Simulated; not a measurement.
# GaP: vibrational heat capacity

GaP (space group F4̄3m, No. 216), with a = 5.387 Å. The phonons behind the curve were computed with LDA by density-functional perturbation theory on 4 × 4 × 4 wavevectors (a plane-wave cutoff of 1088 eV and 12 × 12 × 12 k-points).

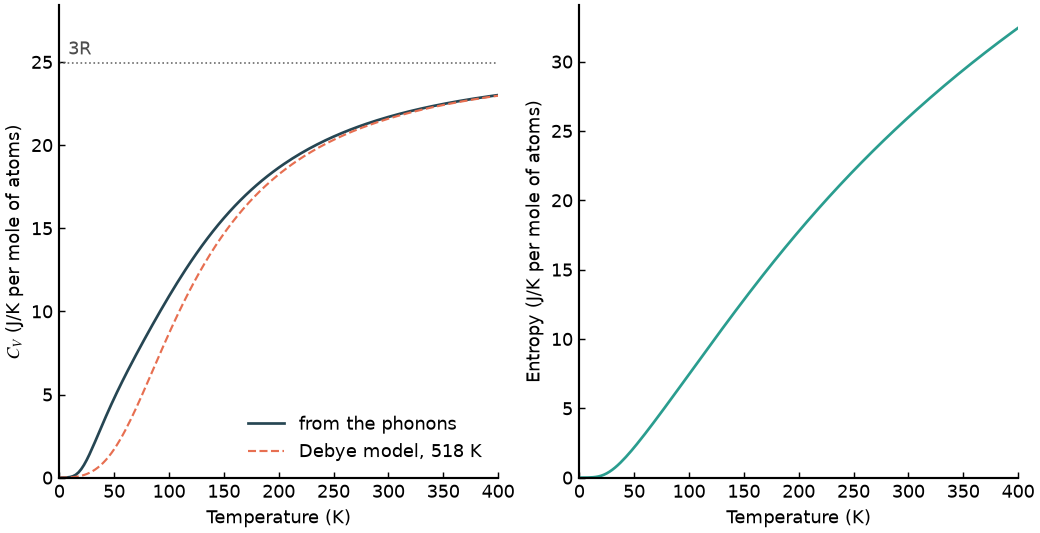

At 300 K the heat capacity is 21.7 J/K per mole of atoms, 87 % of the classical 3R = 24.9. Half of 3R is reached at 115 K and 90 % at 348 K. The highest phonon frequency is 396 cm⁻¹, which corresponds to 570 K: far below that temperature the stiffest modes are hardly excited. The dashed line is a Debye model with 518 K, taken from the second moment of the spectrum. It departs most near 62 K, where it is 3.3 J/K lower than the sum over the computed modes. The vibrational entropy at 300 K is 26.0 J/K per mole of atoms. The calculation is harmonic and at constant volume, so a measured heat capacity at constant pressure lies somewhat higher at high temperature.

The run (DFPT phonons, LDA, GaP, 2 atoms, k-mesh 12×12×12, cutoff 1088.5 eV, q-mesh 4×4×4) took 7.8 min on 8 threads of Intel Xeon at 2.70GHz, shared host.
